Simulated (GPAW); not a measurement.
## Optical response of Cu

Aim: the dielectric function of Cu, and the optical constants that follow from it.

Calculated with GPAW 26.7.0; DFT, LDA, plane-wave PAW (GPAW data sets), scalar-relativistic, RPA, optical limit.

## (1) The starting structure

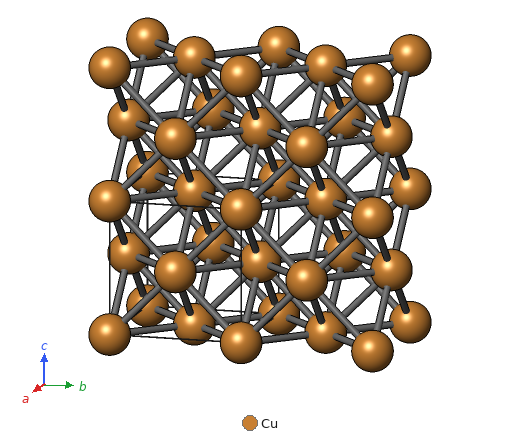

Start, viewed slightly off an axis; copper orange. 1×2×2 cells are drawn. This picture shows the conventional cell, with its axes. Some periodic images of atoms are drawn too.

As a file:

```
Cu
1.0
     0.00000    1.80750    1.80750
     1.80750    0.00000    1.80750
     1.80750    1.80750    0.00000
Cu
1
Direct
  0.00000 0.00000 0.00000
```

## (2) Bands for the response

At the fixed density, many empty bands are solved on the mesh of the response, since the spectrum sums over them.

This step: DFT, LDA, plane-wave PAW (GPAW data sets), scalar-relativistic, bands at fixed density (GPAW 26.7.0).

Contents of nscf.py:

```python
from ase.dft.bandgap import bandgap
from gpaw import GPAW, FermiDirac

calc = GPAW('gs.gpw').fixed_density(kpts={'size': (16, 16, 16), 'gamma': True}, nbands=24, convergence={'bands': 18},
                                    occupations=FermiDirac(0.05), txt='nscf.txt')
print('gap (eV)', bandgap(calc, output=None)[0])
print('direct gap (eV)', bandgap(calc, direct=True, output=None)[0])
print('top band over the Fermi level (eV)', min(calc.get_eigenvalues(kpt=k)[17] for k in range(len(calc.get_ibz_k_points()))) - calc.get_fermi_level())
calc.write('full.gpw', mode='all')
```

Run with:

```
OMP_NUM_THREADS=1 python nscf.py
```

Numbers of over 12 decimals in the logs are rounded to 6 here.

Log:

```text
Diagonalizing LCAO Hamiltonian
Converting LCAO to pw mode
convergence criteria:
- Maximum integral of absolute [eigenst]ate change: 4e-08 eV^2 / valence electron
maximum number of iterations: 150

SCF iterations
|iter     |      energy | eigst |  dens |
|iter:   1||             | +3.00 |       |
|iter:   2||             | +0.99 |       |
|iter:   3||             | -1.34 |       |
|iter:   4||             | -3.33 |       |
|iter:   5||             | -5.33 |       |
|iter:   6||             | -6.73 |       |
|iter:   7||             | -7.70c|       |
SCF steps: 7
  __  _  _
 | _ |_)|_||  |
 |__||  | ||/\| - 26.7.0

Versions:
  Python: 3.12.14
  ASE:    3.29.0
  Numpy:  2.5.5
  Scipy:  1.18.1
  Libxc:  7.0.0

Input parameters:
  mode=PW(ecut=500.0),
  convergence={'bands': 18},
  gpts=array([14, 14, 14]),
  kpts=MonkhorstPack(size=(16, 16, 16), gamma=True),
  maxiter=150,
  nbands=24,
  occupations=Occupations(name='fermi-dirac', width=0.05, fixmagmom=False),
  parallel={},
  xc=XC(name='LDA')

--- standard output ---
gap (eV) 0.0
direct gap (eV) 0.0
top band over the Fermi level (eV) 38.471906
```

Wall time 14 s (1 thread of Arm Neoverse V2, shared host); peak memory 0.15 GiB.

## (3) Dielectric function, RPA

Local fields let the induced charge screen the field inside the cell, which as a rule lowers ε, most along directions where the density is uneven.

This step: DFT, LDA, plane-wave PAW (GPAW data sets), scalar-relativistic, RPA, optical limit (GPAW 26.7.0).

Contents of df.py:

```python
from gpaw.response.df import DielectricFunction

df = DielectricFunction('full.gpw', frequencies={'type': 'nonlinear', 'domega0': 0.03, 'omega2': 8},
                        ecut=50,
                        eta=0.15,
                        nbands=18,
                        rate=0.05,
                        txt='df.txt')
for direction in ['x']:
    df.get_dielectric_function(xc='RPA', direction=direction, filename=f'df_{direction}.csv')
```

Run with:

```
OMP_NUM_THREADS=1 python df.py
```

Log:

```text
Using integrator: PointIntegrator
NonLinearFrequencyDescriptor(from 0.000 to 69.634 eV, 505 points)
Nonperiodic BCs:  [False False False]
Using integrator: PointIntegrator
NonLinearFrequencyDescriptor(from 0.000 to 69.634 eV, 505 points)
Nonperiodic BCs:  [False False False]
Using integrator: PointIntegrator

Calculating chi0 body with:
    Ground state adapter containing:
    Number of spins: 1
    Number of kpoints: 4096
    Number of irreducible kpoints: 145
    Number of completely occupied states: 5
    Number of partially occupied states: 6

    Linear response parametrization:
    q_c: [0.0, 0.0, 0.0]
    Number of frequency points: 505
    Planewave cutoff: 50.0
    Number of bands: 18
    Number of planewaves: 15
    Broadening (eta): 0.15

Integrating chi0 body.

Symmetries of q_c:
    Direct symmetries (Uq -> q): 48
    Indirect symmetries (TUq -> q): 0
In total 48 allowed symmetries.

145 groups of equivalent kpoints. 96.4599609375% reduction.

Integral kind: spectral function

Calculating chi0 optical extensions with:
    Ground state adapter containing:
    Number of spins: 1
    Number of kpoints: 4096
    Number of irreducible kpoints: 145
    Number of completely occupied states: 5
    Number of partially occupied states: 6

    Linear response parametrization:
    Number of frequency points: 505
    Planewave cutoff: 50.0
    Number of bands: 18
    Number of planewaves: 15
    Broadening (eta): 0.15
Integrating chi0 head and wings.

Symmetries of q_c:
    Direct symmetries (Uq -> q): 48
    Indirect symmetries (TUq -> q): 0
In total 48 allowed symmetries.

145 groups of equivalent kpoints. 96.4599609375% reduction.

Integral kind: spectral function wings

Calculating drude chi0 with:
    Number of frequency points:505
    Plasma frequency decay rate: 0.05 eV

    Ground state adapter containing:
    Number of spins: 1
    Number of kpoints: 4096
    Number of irreducible kpoints: 145
    Number of completely occupied states: 5
    Number of partially occupied states: 6

Symmetries of q_c:
    Direct symmetries (Uq -> q): 48
    Indirect symmetries (TUq -> q): 0
In total 48 allowed symmetries.

145 groups of equivalent kpoints. 96.4599609375% reduction.

Integral kind: intraband
Plasma frequency:
[[7.59+0.j 0.  -0.j 0.  +0.j]
 [0.  +0.j 7.59+0.j 0.  -0.j]
 [0.  +0.j 0.  -0.j 7.59+0.j]]
```

It took 3.9 s on 1 thread; peak memory 0.18 GiB.

The Im ε, E ∥ x has structure finer than the step of the table below, so its rows give means over 1 eV, whole bins alone (the curve runs from 0.305 to 14.0 eV). Peaks (eV: height): 2.1: 6.87, 2.8: 6.51, 5.0: 6.62, 6.3: 4.26.

Sum at mesh points, not converged in k. Im ε, E ∥ x against photon energy; means over each step:

```tsv
photon energy (eV)	Im ε, E ∥ x
1	10.6
2	5.38
3	6.12
4	5.14
5	5.76
6	3.74
7	2.72
8	2.46
9	1.97
10	1.71
11	1.40
12	1.50
13	1.37
```

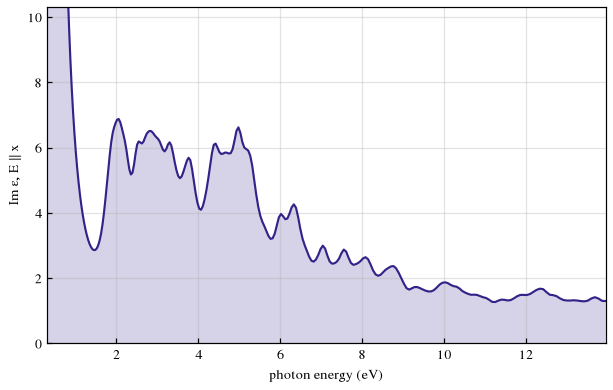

Im ε, E ∥ x, plotted against photon energy. Below 1 eV the curve runs off the scale.

Values under 1 per cm are given as 1; sum at mesh points, not converged in k. The absorption coefficient, E ∥ x by photon energy:

```tsv
photon energy (eV)	absorption coefficient, E ∥ x (1/cm)
1.01	7.1e5
1.99	5.5e5
3.02	6.2e5
3.98	6.4e5
4.98	9.6e5
6.02	9.2e5
6.99	9.2e5
8.03	9.9e5
9.02	1.0e6
10.03	9.8e5
11.03	9.2e5
12.02	9.2e5
13.00	9.9e5
```

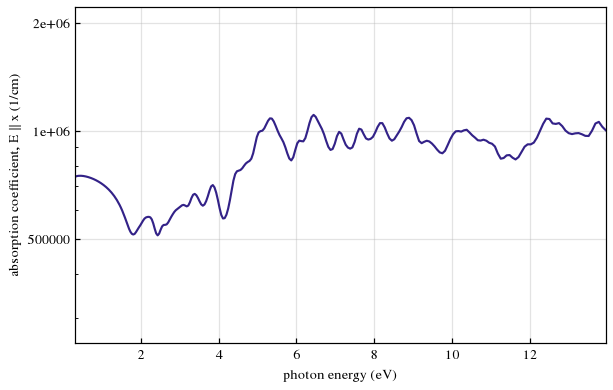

Absorption coefficient, E ∥ x, plotted against photon energy.

The reflectivity at normal incidence, E ∥ x has structure finer than the step of the table below, so its rows give means over 1 eV, whole bins alone (the curve runs from 0.305 to 14.0 eV). Peaks (eV: height): 5.4: 44.5, 6.5: 39.7, 7.2: 31.6, 7.7: 29.4, 8.2: 29.4, 9.0: 29.5, 10.4: 21.0.

Sum at mesh points, not converged in k. The reflectivity at normal incidence, E ∥ x by photon energy; means over each step:

```tsv
photon energy (eV)	reflectivity at normal incidence, E ∥ x (%)
1	96.1
2	64.4
3	40.9
4	32.1
5	37.7
6	34.3
7	30.9
8	27.0
9	25.1
10	19.4
11	16.6
12	13.2
13	14.4
```

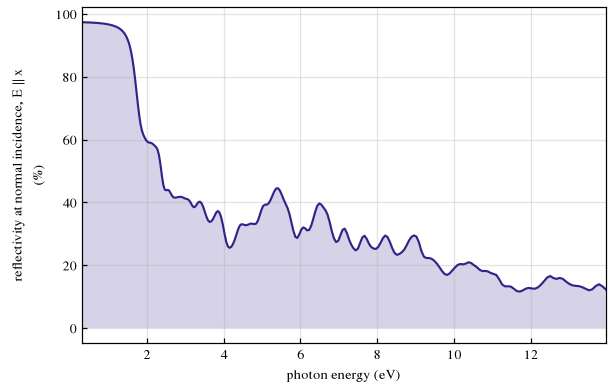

Reflectivity at normal incidence, E ∥ x against photon energy.

The loss function −Im 1/ε at q → 0, E ∥ x has structure finer than the step of the table below, so its rows give means over 1 eV, whole bins alone (the curve runs from 0.305 to 14.0 eV). Peaks (eV: height): 4.1: 0.244, 9.7: 0.628, 11.2: 0.782, 13.0: 0.743.

Sum at mesh points, not converged in k. Loss function −Im 1/ε at q → 0, E ∥ x against energy loss; means over each step:

```tsv
energy loss (eV)	loss function −Im 1/ε at q → 0, E ∥ x
1	0.00334
2	0.0811
3	0.153
4	0.193
5	0.165
6	0.248
7	0.340
8	0.395
9	0.497
10	0.583
11	0.709
12	0.631
13	0.714
```

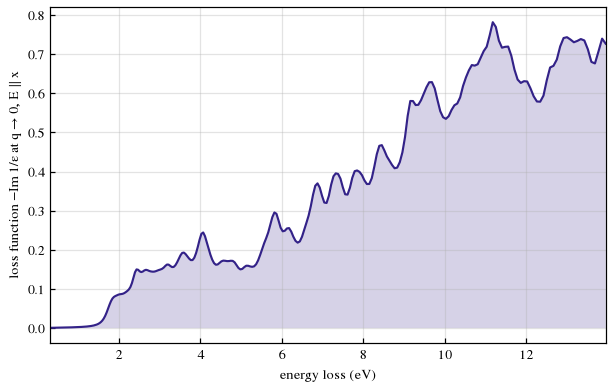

Loss function −Im 1/ε at q → 0, E ∥ x against energy loss.

The Im ε, E ∥ x has structure finer than the step of the table below, so its rows give means over 1 eV, whole bins alone (the curve runs from 0.305 to 14.0 eV). Peaks (eV: height): without local fields 2.1: 6.90, 2.8: 6.52, 5.0: 6.63, 6.3: 4.25; with local fields 2.1: 6.87, 2.8: 6.51, 5.0: 6.62, 6.3: 4.26.

Sum at mesh points, not converged in k. Im ε, E ∥ x against photon energy; means over each step:

```tsv
photon energy (eV)	without local fields	with local fields
1	10.6	10.6
2	5.41	5.38
3	6.12	6.12
4	5.14	5.14
5	5.77	5.76
6	3.74	3.74
7	2.71	2.72
8	2.43	2.46
9	1.94	1.97
10	1.70	1.71
11	1.40	1.40
12	1.51	1.50
13	1.37	1.37
```

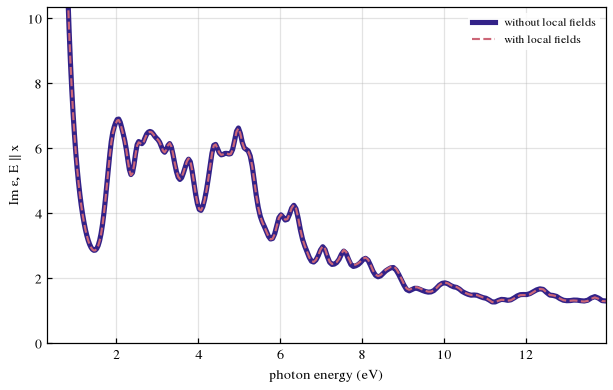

Im ε, E ∥ x, plotted against photon energy. Below 1 eV the curve runs off the scale.

From ε follow the optical constants at some laser and lamp lines:

```tsv
wavelength (nm)	n	k	R (%)	1/α
1550	0.63	9.041	97.0	14 nm
1064	0.35	5.825	96.1	15 nm
800	0.40	3.750	90.1	17 nm
633	1.23	2.720	60.3	19 nm
532	1.14	2.313	54.0	18 nm
450	1.58	2.038	41.5	18 nm
405	1.54	1.999	41.0	16 nm
```

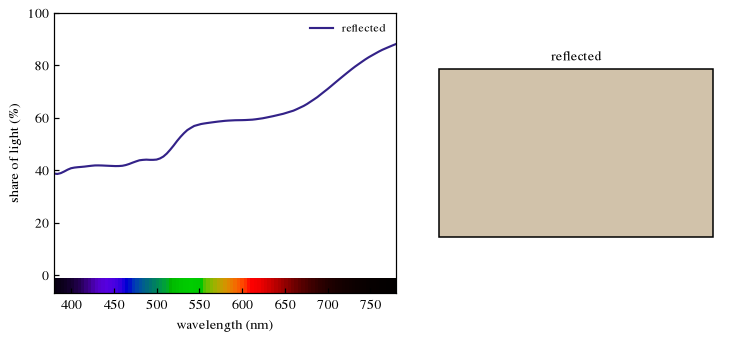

Light reflected across the visible range, with the colour that it makes of daylight (sRGB).

A polished face would reflect 55 % of daylight and look yellow (CIE x = 0.343, y = 0.358 under D65).

## (4) Results

In words: At this level (LDA, RPA) Cu is a metal. The mesh is too coarse to trust the carriers' weight, the reflectivity or the colour to better than tens of per cent. A polished face would reflect 55 % of daylight and look yellow (CIE x = 0.343, y = 0.358 under D65). The carriers' damping of 0.05 eV is typed, not computed; it shapes the response at the lowest energies. In this version of GPAW the matrix elements of the optical limit are incomplete, which can lower ε − 1 by up to a tenth where first-row anions or d states rule, and shift it by more in d metals. GPAW's carrier term has the form −ωp²/(ω + i·rate)², which damps like twice the rate and fails at low energy, so the curves leave the lowest energies out. The sum runs over mesh points 0.19 Å⁻¹ apart with no interpolation, so peaks are partly noise of the mesh, and the Drude plasma energy, a sum over the Fermi surface, isn't converged.

[Machine, clock and banner lines and Python warnings are left out of the logs.]

[Logs are printed without paths, hosts, clocks, repeated set-up lines and the standing remarks that a program may print on its own settings, such as how far it seeks lower states.]

[Hosts, paths, dates, database ids (printed as entryN), source tags and the programs' standing remarks are cut or masked in the printed files.]
